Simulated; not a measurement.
# K2TiF6 (P-3m1): H_F, q = −1

Aim: the structure, spin and electronic states of H_F in K2TiF6 (P-3m1) with charge −1. The model is a cell of 54 host atoms with 1 F taken out and 1 H put in.

Method: plane-wave PAW DFT, r2SCAN; relaxation and single points of a defect supercell at fixed charge in a uniform background.

## (1) Set-up

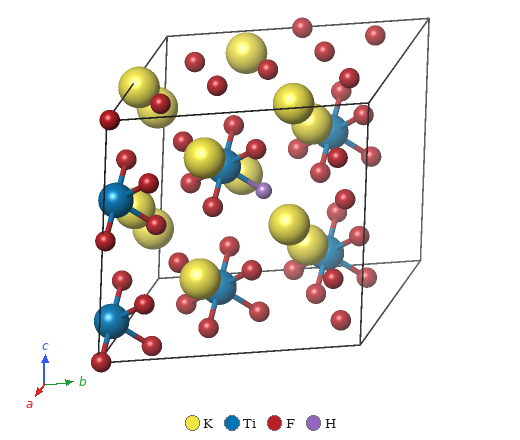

The cell as given, slightly off an axis (potassium yellow, titanium blue, fluorine red, hydrogen purple). Bonds to atoms that aren't drawn are left out. Some periodic images of atoms are drawn too.

The cell holds 54 atoms: 12 K, 6 Ti, 35 F and 1 H. Its edges and angles: a = 9.874 Å, b = 9.874 Å, c = 9.207 Å, α = 90.0°, β = 90.0°, γ = 120.0°. It derives from K2TiF6 (space group P-3m1). Nearest the centre at fractional (0.667, 0.491, 0.387): H15 at 0.00 Å, Ti36 at 1.87 Å, F48 at 2.60 Å, F50 at 2.60 Å, F17 at 2.70 Å, F12 at 2.70 Å, K6 at 2.79 Å, K1 at 2.87 Å. The cell carries charge −1.

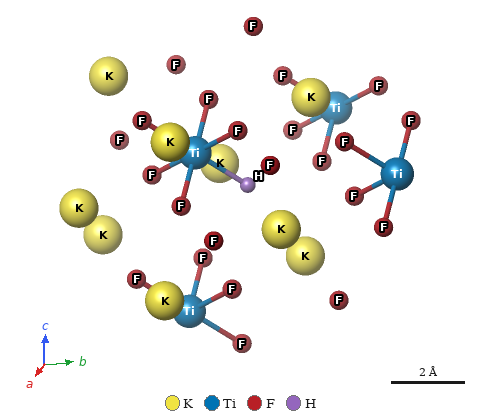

The atoms within 5 Å of the centre.

As a file:

```xyz
54
Lattice="8.5513 4.9371 0.0000 -8.5513 4.9371 0.0000 0.0000 0.0000 9.2067" Properties=species:S:1:pos:R:3 pbc="T T T"
K    -5.7009    3.2914    3.2236
K     0.0000    3.2914    3.2236
K     5.7009    3.2914    3.2236
K    -2.8504    1.6457    1.3797
K     2.8504    1.6457    1.3797
K     0.0000    6.5828    1.3797
Ti    0.0000    0.0000    0.0000
Ti   -2.8504    4.9371    0.0000
Ti    2.8504    4.9371    0.0000
F     1.3476    0.7780    3.5606
F    -1.5028    5.7151    3.5606
F     4.1980    5.7151    3.5606
F    -1.3476    0.7780    3.5606
F    -4.1980    5.7151    3.5606
H     1.5028    5.7151    3.5606
F    -2.8504    3.3810    3.5606
F     2.8504    3.3810    3.5606
F     0.0000    8.3181    3.5606
F     0.0000    1.5561    1.0428
F    -2.8504    6.4932    1.0428
F     2.8504    6.4932    1.0428
F    -4.1980    4.1590    1.0428
F     1.5028    4.1590    1.0428
F     7.2037    4.1590    1.0428
F    -7.2037    4.1590    1.0428
F    -1.5028    4.1590    1.0428
F     4.1980    4.1590    1.0428
K    -5.7009    3.2914    7.8269
K     0.0000    3.2914    7.8269
K     5.7009    3.2914    7.8269
K    -2.8504    1.6457    5.9831
K     2.8504    1.6457    5.9831
K     0.0000    6.5828    5.9831
Ti    0.0000    0.0000    4.6033
Ti   -2.8504    4.9371    4.6033
Ti    2.8504    4.9371    4.6033
F     1.3476    0.7780    8.1639
F    -1.5028    5.7151    8.1639
F     4.1980    5.7151    8.1639
F    -1.3476    0.7780    8.1639
F    -4.1980    5.7151    8.1639
F     1.5028    5.7151    8.1639
F    -2.8504    3.3810    8.1639
F     2.8504    3.3810    8.1639
F     0.0000    8.3181    8.1639
F     0.0000    1.5561    5.6461
F    -2.8504    6.4932    5.6461
F     2.8504    6.4932    5.6461
F    -4.1980    4.1590    5.6461
F     1.5028    4.1590    5.6461
F     7.2037    4.1590    5.6461
F    -7.2037    4.1590    5.6461
F    -1.5028    4.1590    5.6461
F     4.1980    4.1590    5.6461
```

Known beforehand: the electronic dielectric constant, (2.35, 2.35, 2.30), and the static one, (9.46, 9.46, 10.69), from a response run on this crystal (DFPT, PBEsol) at that run's own cell.

The cell's shortest repeat is 9.2 Å.

The total moment is held at 1 μB.

## (2) Geometry, r2SCAN

Random displacements of about 0.05 Å break the site symmetry at the start, so that the relaxation can reach a distorted minimum if there is one. Forces are taken at the zone centre alone. The cell holds 1 electron more than the neutral one, with a uniform background that keeps it neutral on the whole. The electron count is odd, so at least one spin is unpaired; this run locks the moment at 1 μB.

qm1_M1.relax_smeared/input.yaml

```yaml
crystal:
  lattice:
    - [8.55128666, 4.93708766, 0.0]
    - [-8.55128666, 4.93708766, 0.0]
    - [0.0, 0.0, 4.60334459]
  atoms:
    - { symbol: K, position: [0.0, 0.66666667, 0.70027265] }
    - { symbol: K, position: [0.33333333, 0.33333333, 0.70027265] }
    - { symbol: K, position: [0.66666667, 0.0, 0.70027265] }
    - { symbol: K, position: [0.0, 0.33333333, 0.29972735] }
    - { symbol: K, position: [0.33333333, 0.0, 0.29972735] }
    - { symbol: K, position: [0.66666667, 0.66666667, 0.29972735] }
    - { symbol: Ti, position: [0.0, 0.0, 0.0] }
    - { symbol: Ti, position: [0.33333333, 0.66666667, 0.0] }
    - { symbol: Ti, position: [0.66666667, 0.33333333, 0.0] }
    - { symbol: F, position: [0.15759185, 0.0, 0.77347428] }
    - { symbol: F, position: [0.49092518, 0.66666667, 0.77347428] }
    - { symbol: F, position: [0.82425852, 0.33333333, 0.77347428] }
    - { symbol: F, position: [0.0, 0.15759185, 0.77347428] }
    - { symbol: F, position: [0.33333333, 0.82425852, 0.77347428] }
    - { symbol: F, position: [0.66666667, 0.49092518, 0.77347428] }
    - { symbol: F, position: [0.17574148, 0.50907482, 0.77347428] }
    - { symbol: F, position: [0.50907482, 0.17574148, 0.77347428] }
    - { symbol: F, position: [0.84240815, 0.84240815, 0.77347428] }
    - { symbol: F, position: [0.15759185, 0.15759185, 0.22652572] }
    - { symbol: F, position: [0.49092518, 0.82425852, 0.22652572] }
    - { symbol: F, position: [0.82425852, 0.49092518, 0.22652572] }
    - { symbol: F, position: [0.17574148, 0.66666667, 0.22652572] }
    - { symbol: F, position: [0.50907482, 0.33333333, 0.22652572] }
    - { symbol: F, position: [0.84240815, 0.0, 0.22652572] }
    - { symbol: F, position: [0.0, 0.84240815, 0.22652572] }
    - { symbol: F, position: [0.33333333, 0.50907482, 0.22652572] }
    - { symbol: F, position: [0.66666667, 0.17574148, 0.22652572] }
  supercell: [1, 1, 2]
  defects: [{ substitution: { at: 14, symbol: H } }]
total_charge: -1
basis:
  ecutwfc: 500
  xc_grid: 2
hamiltonian:
  xc: r2scan
kpoints:
  mp_grid: { grid: [1, 1, 1] }
magnetization:
  spin_polarized: true
  initial_magnetization: 1
  spin_locking: { lock_magnetization: hard }
scf:
  occupations: { method: fermi_dirac, width: 0.01 }
  max_iter: 100
output:
  forces: true
  charged_corrections: { epsilon: [2.35, 2.35, 2.3], static_epsilon: [9.46, 9.46, 10.69] }
relax:
  f_tol: 0.01
  max_steps: 80
  random_displacement: { amplitude: 0.05, seed: 6685 }
checkpoint:
  write: "../qm1_M1.relax_smeared.run"
  compress: false
  write_wavefunctions: true
  write_every: 100000
```

Launch:

```sh
$ dft run input.yaml --threads 4 --pin off --max-ram 7536MiB --backend cpu --events-out ev --progress --plain --runs-dir out
```

Numbers of over 12 decimals in the logs are rounded to 6 here.

The log of the run:

```text
[... repeated set-up lines and file paths are left out, and long positions are rounded to six places ...]
Warning: This run holds its total moment fixed (magnetization.spin_locking.lock_magnetization: hard) and mixes its density by anderson or broyden (scf.mixing.algorithm, typed or taken by auto). [...]
Engine: dft, x86_64-unknown-linux-gnu
Pseudopotentials: kind: paw
Pseudopotential: K, paw, valence charge 9, recommended cutoff 500 eV (meta_gga), K.paw
Pseudopotential: Ti, paw, valence charge 12, recommended cutoff 500 eV (meta_gga), Ti.paw
Pseudopotential: F, paw, valence charge 7, recommended cutoff 500 eV (meta_gga), F.paw
Pseudopotential: H, paw, valence charge 1, recommended cutoff 500 eV (meta_gga), H.paw
Functional definition: r2SCAN
  parameter k0 = 0.174
  parameter k1 = 0.065
  parameter a1 = 4.9479
  exchange = r2scan_x(k0 = k0, k1 = k1, a1 = a1)
  correlation = r2scan_c
Crystal: 54 atoms, lattice volume = 777.384 Å³
Basis set: ecut = 500 eV, 19725 PW (Γ), exchange–correlation on 150×150×144 points (8 copies of the dense FFT grid, shifted against one another)
Bands: 268, of which v1, the nominal top of the filled ones, is band 214 counted from 1 (213 counted from 0)
Symmetry: 1 space group operations
k-points: 1
Non-local potential: K, projectors of the file, l = 0: 3, l = 1: 2, l = 2: 2
Non-local potential: Ti, projectors of the file, l = 0: 3, l = 1: 2, l = 2: 3, l = 3: 1
Non-local potential: F, projectors of the file, l = 0: 2, l = 1: 2, l = 2: 1
Non-local potential: H, projectors of the file, l = 0: 2, l = 1: 1
PAW form: soft (Blöchl's): semilocal exchange-correlation on the pseudo side does not see the compensation charge
PAW frozen core: K, regenerated for the run's functional (the file was generated under x = pbe(κ = 0.804, μ = 0.219515), c = pbe(β = 0.066725))
PAW frozen core: Ti, regenerated for the run's functional (the file was generated under x = pbe(κ = 0.804, μ = 0.219515), c = pbe(β = 0.066725))
PAW frozen core: F, regenerated for the run's functional (the file was generated under x = pbe(κ = 0.804, μ = 0.219515), c = pbe(β = 0.066725))
PAW one-centre angular grid: K, 302 points (default); XC on 160 Gauss nodes
PAW one-centre angular grid: Ti, 590 points (default); XC on 160 Gauss nodes
PAW one-centre angular grid: F, 302 points (default); XC on 160 Gauss nodes
PAW one-centre angular grid: H, 302 points (default); XC on 160 Gauss nodes
Initial density: superposition of atomic densities (chi_scale 0.1, normalization cell, long waves kept (reshape's long-wave potential 0.31 eV rms))
Starting moments: Σ|m| = 1 μB on 54 of 54 sites
Initial wavefunctions: pseudopotential atomic-orbital guess
Functional: x = r2scan, c = r2scan; τ floored in thin density (d = 2e-4 eV/Å³)
SCF iter   1: F=—  HF=-61985.414865 eV  |F-HF|=—  |Δ(HF+E_count)|=         —  Δρ=6.22e-2 (↑6.22e-2 ↓5.85e-2)  dr2=1.16e2  dr2_τ=6.72e-1  dr2_m=3.86e-1  M=1.000 μB ∫|m|=1.083 μB  β_m=1.00  ethr=3.10e-3  ⟨swp⟩=5.0  Hψ=2106  notcnv=0  defer=56
preconditioner: auto → Kerker (q_TF=auto, 2.469 Å⁻¹)  [metal: Δε(μ)=0.021 eV  Ē_g=11.353 eV  σ=0.010 eV  W_gap=0.48  n_scr=198 (ndim 8)  ℏωp=22.5 eV  f_vac=0.000  D(μ)=38.34/eV (n_scr^D=356)]
spin=Collinear: Kerker preconditioning applied to the charge; magnetization (m = ρ↑ − ρ↓) channel mixes plain (no charge-response kernel on spin).
SCF iter   2: F=—  HF=-61962.336103 eV  |F-HF|=—  |Δ(HF+E_count)|=         —  Δρ=3.14e-2 (↑3.14e-2 ↓3.01e-2)  dr2=4.61e1  dr2_τ=3.51e-1  dr2_m=5.63e-2  M=1.000 μB ∫|m|=1.140 μB  β_m=1.00  ethr=3.10e-3  ⟨swp⟩=3.0  Hψ=1069  notcnv=0  defer=95
Mixer restart at iter 2: flushing history
SCF iter   3: F=—  HF=-61958.997797 eV  |F-HF|=—  |Δ(HF+E_count)|=    3.34e0  Δρ=1.74e-2 (↑1.74e-2 ↓1.71e-2)  dr2=2.04e1  dr2_τ=8.30e-2  dr2_m=3.17e-3  M=1.000 μB ∫|m|=1.126 μB  β_m=1.00  ethr=3.10e-3  ⟨swp⟩=3.5  Hψ=1060  notcnv=0  defer=88  κ⁻¹=1.0e0(r=1)
SCF iter   4: F=—  HF=-61965.243072 eV  |F-HF|=—  |Δ(HF+E_count)|=    6.25e0  Δρ=1.10e-2 (↑1.10e-2 ↓1.07e-2)  dr2=5.79e0  dr2_τ=3.11e-2  dr2_m=6.07e-2  M=1.000 μB ∫|m|=1.111 μB  β_m=1.00  ethr=3.10e-3  ⟨swp⟩=2.5  Hψ=929  notcnv=0  defer=91  κ⁻¹=3.6e-2(r=2)
SCF iter   5: F=—  HF=-61969.593316 eV  |F-HF|=—  |Δ(HF+E_count)|=    4.35e0  Δρ=9.49e-3 (↑9.49e-3 ↓5.85e-3)  dr2=2.61e0  dr2_τ=1.57e-2  dr2_m=4.64e-2  M=1.000 μB ∫|m|=1.230 μB  β_m=1.00  ethr=1.36e-3  ⟨swp⟩=3.0  Hψ=1083  notcnv=0  defer=80  κ⁻¹=3.0e-3(r=3)
SCF iter   6: F=—  HF=-61969.813616 eV  |F-HF|=—  |Δ(HF+E_count)|=   2.20e-1  Δρ=4.75e-3 (↑4.38e-3 ↓4.75e-3)  dr2=1.19e0  dr2_τ=5.86e-3  dr2_m=2.67e-3  M=1.000 μB ∫|m|=1.176 μB  β_m=1.00  ethr=6.10e-4  ⟨swp⟩=3.0  Hψ=1072  notcnv=0  defer=77  κ⁻¹=2.6e-3(r=4)
SCF iter   7: F=—  HF=-61970.183586 eV  |F-HF|=—  |Δ(HF+E_count)|=         —  Δρ=4.00e-3 (↑4.00e-3 ↓2.68e-3)  dr2=2.77e-1  dr2_τ=4.46e-3  dr2_m=2.56e-2  M=1.000 μB ∫|m|=1.128 μB  β_m=1.00  ethr=2.78e-4  ⟨swp⟩=5.0  Hψ=1016  notcnv=0  defer=77  κ⁻¹=2.6e-3(r=4)
SCF iter   8: F=—  HF=-61970.213466 eV  |F-HF|=—  |Δ(HF+E_count)|=   2.99e-2  Δρ=2.83e-3 (↑2.83e-3 ↓2.02e-3)  dr2=1.86e-1  dr2_τ=2.12e-3  dr2_m=6.58e-3  M=1.000 μB ∫|m|=1.116 μB  β_m=1.00  ethr=6.50e-5  ⟨swp⟩=3.0  Hψ=1078  notcnv=0  defer=83  κ⁻¹=2.2e-3(r=5)
SCF iter   9: F=—  HF=-61970.221614 eV  |F-HF|=—  |Δ(HF+E_count)|=   8.15e-3  Δρ=1.92e-3 (↑1.92e-3 ↓1.53e-3)  dr2=8.38e-2  dr2_τ=1.14e-3  dr2_m=4.84e-3  M=1.000 μB ∫|m|=1.118 μB  β_m=1.00  ethr=4.36e-5  ⟨swp⟩=3.0  Hψ=1002  notcnv=0  defer=83  κ⁻¹=9.8e-4(r=6)
SCF iter  10: F=—  HF=-61970.231611 eV  |F-HF|=—  |Δ(HF+E_count)|=   1.00e-2  Δρ=2.03e-3 (↑2.03e-3 ↓9.92e-4)  dr2=6.11e-2  dr2_τ=9.14e-4  dr2_m=5.51e-3  M=1.000 μB ∫|m|=1.123 μB  β_m=1.00  ethr=1.96e-5  ⟨swp⟩=3.0  Hψ=991  notcnv=0  defer=83  κ⁻¹=1.7e-4(r=7)
SCF iter  11: F=—  HF=-61970.239993 eV  |F-HF|=—  |Δ(HF+E_count)|=   8.38e-3  Δρ=7.90e-4 (↑7.77e-4 ↓7.90e-4)  dr2=1.49e-2  dr2_τ=2.70e-4  dr2_m=4.80e-4  M=1.000 μB ∫|m|=1.121 μB  β_m=1.00  ethr=1.43e-5  ⟨swp⟩=3.0  Hψ=999  notcnv=0  defer=83  κ⁻¹=1.1e-4(r=8)
SCF iter  12: F=—  HF=-61970.250305 eV  |F-HF|=—  |Δ(HF+E_count)|=   1.03e-2  Δρ=5.70e-4 (↑5.70e-4 ↓3.71e-4)  dr2=5.45e-3  dr2_τ=7.76e-5  dr2_m=3.37e-4  M=1.000 μB ∫|m|=1.122 μB  β_m=1.00  ethr=3.49e-6  ⟨swp⟩=2.5  Hψ=1065  notcnv=0  defer=81  κ⁻¹=1.4e-4(r=8)
SCF iter  13: F=—  HF=-61970.252891 eV  |F-HF|=—  |Δ(HF+E_count)|=   2.59e-3  Δρ=5.54e-4 (↑5.54e-4 ↓2.81e-4)  dr2=3.42e-3  dr2_τ=6.29e-5  dr2_m=4.12e-4  M=1.000 μB ∫|m|=1.122 μB  β_m=1.00  ethr=1.28e-6  ⟨swp⟩=2.5  Hψ=985  notcnv=0  defer=81  κ⁻¹=1.4e-4(r=8)
[...]
SCF iter  16: F=—  HF=-61971.125116 eV  |F-HF|=—  |Δ(HF+E_count)|=   5.02e-9  Δρ=3.01e-6 (↑3.01e-6 ↓3.16e-7)  dr2=1.42e-7  dr2_τ=1.43e-9  dr2_m=1.45e-8  M=1.000 μB ∫|m|=1.116 μB  β_m=1.00  ethr=1.00e-12  ⟨swp⟩=2.0  Hψ=773  notcnv=0  defer=79  κ⁻¹=6.9e-5(r=8)
SCF iter  17: F=—  HF=-61971.125116 eV  |F-HF|=—  |Δ(HF+E_count)|=  8.00e-10  Δρ=2.75e-6 (↑2.75e-6 ↓1.71e-7)  dr2=1.12e-7  dr2_τ=1.24e-9  dr2_m=1.32e-8  M=1.000 μB ∫|m|=1.116 μB  β_m=1.00  ethr=1.00e-12  ⟨swp⟩=2.0  Hψ=962  notcnv=0  defer=79  κ⁻¹=1.3e-4(r=8)
SCF iter  18: F=—  HF=-61971.125116 eV  |F-HF|=—  |Δ(HF+E_count)|=  2.91e-10  Δρ=2.51e-6 (↑2.51e-6 ↓1.19e-7)  dr2=9.94e-8  dr2_τ=1.03e-9  dr2_m=1.07e-8  M=1.000 μB ∫|m|=1.116 μB  β_m=1.00  ethr=1.00e-12  ⟨swp⟩=2.0  Hψ=971  notcnv=0  κ⁻¹=2.3e-4(r=8)
SCF iter  19: F=—  HF=-61971.125116 eV  |F-HF|=—  |Δ(HF+E_count)|=  5.24e-10  Δρ=1.10e-6 (↑1.10e-6 ↓1.11e-7)  dr2=2.06e-8  dr2_τ=2.00e-10  dr2_m=1.99e-9  M=1.000 μB ∫|m|=1.116 μB  β_m=1.00  ethr=1.00e-12  ⟨swp⟩=2.0  Hψ=889  notcnv=0  κ⁻¹=7.4e-4(r=8)
SCF iter  20: F=—  HF=-61971.125116 eV  |F-HF|=—  |Δ(HF+E_count)|=  1.60e-10  Δρ=8.20e-7 (↑8.20e-7 ↓9.49e-8)  dr2=1.09e-8  dr2_τ=1.11e-10  dr2_m=1.10e-9  M=1.000 μB ∫|m|=1.116 μB  β_m=1.00  ethr=1.00e-12  ⟨swp⟩=2.0  Hψ=776  notcnv=0  κ⁻¹=1.0e-3(r=8)
SCF iter  21: F=—  HF=-61971.125116 eV  |F-HF|=—  |Δ(HF+E_count)|=  5.82e-11  Δρ=7.67e-7 (↑7.67e-7 ↓5.99e-8)  dr2=9.23e-9  dr2_τ=9.63e-11  dr2_m=9.82e-10  M=1.000 μB ∫|m|=1.116 μB  β_m=1.00  ethr=1.00e-12  ⟨swp⟩=2.0  Hψ=757  notcnv=0  κ⁻¹=2.5e-3(r=8)
SCF iter  22: F=-61971.125116 eV  HF=-61971.125116 eV  |F-HF|=3.19e-9  |Δ(HF+E_count)|=  8.73e-11  Δρ=4.92e-7 (↑4.92e-7 ↓4.37e-8)  dr2=3.88e-9  dr2_τ=3.91e-11  dr2_m=3.96e-10  M=1.000 μB ∫|m|=1.116 μB  ethr=1.00e-12  ⟨swp⟩=2.0  Hψ=743  notcnv=0
SCF 7 converged in 22 iterations: F = -61971.125116 eV  dr2 = 3.88e-9
relax step   7: F+E_penalty+E_count = -61971.12511607 eV  Δ(F+E_penalty+E_count) = -1.592e-4 eV  max|allowed force component| = 4.063e-3 eV/Å  Δτ_max = 0.0044 Å  (22 SCF iters, accepted)
NSCF: frozen V_eff on 1 k-points
the band table was solved once a step of the walk had ended and its energy, with any forces and stress, was formed, with the checks that follow a solve (2057 applications of the Hamiltonian). They found nothing against the state; [...]
iter 1 solved again at ethr=1.00e-12 eV; its pass at ethr=3.10e-3 eV (dr2=4.87e-11 eV) is discarded
SCF iter   1: F=—  HF=-61971.125116 eV  |F-HF|=—  |Δ(HF+E_count)|=         —  Δρ=4.19e-8 (↑4.19e-8 ↓3.13e-8)  dr2=2.77e-11  dr2_τ=5.03e-13  dr2_m=8.28e-13  M=1.000 μB ∫|m|=1.116 μB  β_m=1.00  ethr=1.00e-12  ⟨swp⟩=2.0  Hψ=1902  notcnv=0
SCF iter   2: F=-61971.125116 eV  HF=-61971.125116 eV  |F-HF|=2.07e-9  |Δ(HF+E_count)|=  7.28e-11  Δρ=3.90e-7 (↑3.90e-7 ↓3.44e-8)  dr2=2.49e-9  dr2_τ=2.42e-11  dr2_m=2.47e-10  M=1.000 μB ∫|m|=1.116 μB  ethr=1.00e-12  ⟨swp⟩=1.0  Hψ=1080  notcnv=0
SCF 8 converged in 2 iterations: F = -61971.125116 eV  dr2 = 2.49e-9
NSCF: frozen V_eff on 1 k-points
the band table was solved once a step of the walk had ended and its energy, with any forces and stress, was formed, with the checks that follow a solve (1637 applications of the Hamiltonian). They found nothing against the state; [...]
SCF converged after 2 iterations
Stability not checked: this state was not tested for a lower state beside it, because the mixer in use, unlike msr1, does not test its closes by its own steps (another_mixer; see scf.mixing.algorithm and scf.lower_state_search)
Magnetization: 1.0000 μB (214.0000 up, 213.0000 down)
Absolute magnetization: 1.1133 μB (∫|ρ↑−ρ↓|, with the PAW one-centre terms)
Spin contamination: 0.0034 ħ² per cell (⟨S²⟩ above its minimum at these occupations)
Per-site moments (μB) at R_I (Å): [(7.643733689411533e-5, 1.135617), (7.646792138401945e-5, 1.135663), (8.218791644113152e-5, 1.144118), [... 51 left out ...]
Free energy (F): -61971.125116 eV
Harris-Foulkes:  -61971.125116 eV  (|F-HF|=2.07e-9)
Internal energy: -61971.118230 eV  (E = F + TS)
E sigma→0 (E₀):  -61971.121673 eV
Entropy (-TS):   -0.006887 eV (-0.128 meV/atom)
Fermi energy:    6.582607 (↑ 6.582607, ↓ 4.994506) eV
--- Per-component energies (eV) ---
  E_band       = -4344.726093
  E_kinetic    = 11996.051304
  E_local      = -35728.927631  (includes V_loc(G=0)·N_el)
  E_nonlocal   = 2705.489891
  E_hartree    = 13559.408866
  E_xc         = -4974.770291
  E_vxc        = -7154.464836  (∫ρ·V_xc dr)
  E_paw        = -22879.417732  (= ΣΔE_a)
  E_vpaw       = -3775.425381  (= ΣTr[D̂ρ^β])
  E_aug_tail   = 0.035809  (compensation charges beyond the density's cutoff)
  E_vtau       = 493.696993  (kinetic-family band-sum trace: ∫τ·v_τ [+ j·A + Jᵃ·Aᵃ] dr)
  E_ewald      = -26644.014778
  E_core_change = -4.973667  (= ΣΔE_core)
  E_smearing   = -0.006887  (= −TS)
  E_closure    = 0.000000  (closes the sum)
  E_deformation_potential = -13.277136  (in the stress; not in F)
  Σ components = -61971.125116   (vs F -61971.125116, Δ=0.00e0)
--- Forces (eV/Å), atoms counted from 1 ---
  atom   1  K     -0.00033016    -0.00109483     0.00065752
  atom   2  K      0.00076442     0.00052308     0.00092581
  [... 3 atoms left out ...]
  atom   6  K      0.00035103    -0.00023443    -0.00003615
  [... 5 atoms left out ...]
  atom  12  F     -0.00068142     0.00007882    -0.00111674
  [... 2 atoms left out ...]
  atom  15  H      0.00073084     0.00027830    -0.00306462
  [... 1 atom left out ...]
  atom  17  F     -0.00041858     0.00019849    -0.00061630
  [... 3 atoms left out ...]
  atom  21  F      0.00034556    -0.00119250    -0.00026852
  [... 14 atoms left out ...]
  atom  36  Ti    -0.00009386    -0.00022309     0.00406196
  [... 11 atoms left out ...]
  atom  48  F     -0.00051080    -0.00015295     0.00077279
  [... 1 atom left out ...]
  atom  50  F      0.00013728     0.00100339     0.00023045
  [... 4 atoms left out ...]
  max |Σ_I F_I| component: 4.38e-3 eV/Å
--- Charged-cell corrections in eV (Makov–Payne, q = -1.000 e, ε = [9.460, 9.460, 10.690]) ---
  F (periodic)     = -61971.125116  (uncorrected; the corrections below are reported, never added to it)
  E_corr1          = +0.227093  (monopole, q²α_M/2ε̄L, of the cell on which ε is isotropic)
  F Makov-Payne    = -61970.898023  (F + E_corr1; no measured alignment; for a localised charge, not one spread in a band: unchecked)
  no potential alignment in this run, which stands beside a crystal: run the host's input off dft write-host-input, and read the two finished runs by dft place-levels (neither reads a slab, a wire or a sheet, whose cell leaves a vacuum)
--- Band table (eV) ---
  k-point 0 ↑: bands = ["-55.8671", "-55.8503", "-55.8502", "-55.8258", [... 260 left out ...] "13.4929", "13.4958", "13.5232", "13.7293"]
  k-point 0 ↓: bands = ["-55.7514", "-55.6159", "-55.5909", "-55.5907", [... 260 left out ...] "13.4974", "13.4986", "13.5250", "13.7331"]
--- Relaxed structure (7 steps of the walk, 6 accepted, 0 SCFs on fresh bases) ---
  F+E_penalty+E_count = -61971.12511607 eV   max|allowed force component| = 4.063e-3 eV/Å
  atoms:
    - { symbol: K, position: [0.004095, 0.668347, 0.350041] }
    - { symbol: K, position: [0.330502, 0.331522, 0.350022] }
    [... 3 atoms left out ...]
    - { symbol: K, position: [0.667316, 0.668973, 0.145958] }
    [... 5 atoms left out ...]
    - { symbol: F, position: [0.825483, 0.336749, 0.386377] }
    [... 2 atoms left out ...]
    - { symbol: H, position: [0.667158, 0.479376, 0.389741] }
    [... 1 atom left out ...]
    - { symbol: F, position: [0.509205, 0.178489, 0.386331] }
    [... 3 atoms left out ...]
    - { symbol: F, position: [0.826112, 0.494236, 0.113774] }
    [... 14 atoms left out ...]
    - { symbol: Ti, position: [0.667287, 0.332773, 0.501593] }
    [... 11 atoms left out ...]
    - { symbol: F, position: [0.823417, 0.495617, 0.610182] }
    [... 1 atom left out ...]
    - { symbol: F, position: [0.511045, 0.339257, 0.610216] }
    [... 4 atoms left out ...]
```

Elapsed: 9.8 min, on 4 threads of Intel Xeon Platinum 8259CL at 2.50GHz (Skylake/Cascade Lake), shared host; peak memory 2.4 GiB; 37 min of CPU time.

[end of part 1 of 2]

[Logs are printed without paths, hosts, clocks, repeated set-up lines and the standing remarks that a program may print on its own settings, such as how far it seeks lower states.]

[Hosts, paths, dates, database ids (printed as entryN), source tags and the programs' standing remarks are cut or masked in the printed files.]

[A defect's name tells the site on which it was built; relaxed atoms can leave that site.]

[For some hosts the program warned that the k-mesh of the response run may be too coarse for force constants and the static dielectric constant; such warnings are not shown here.]
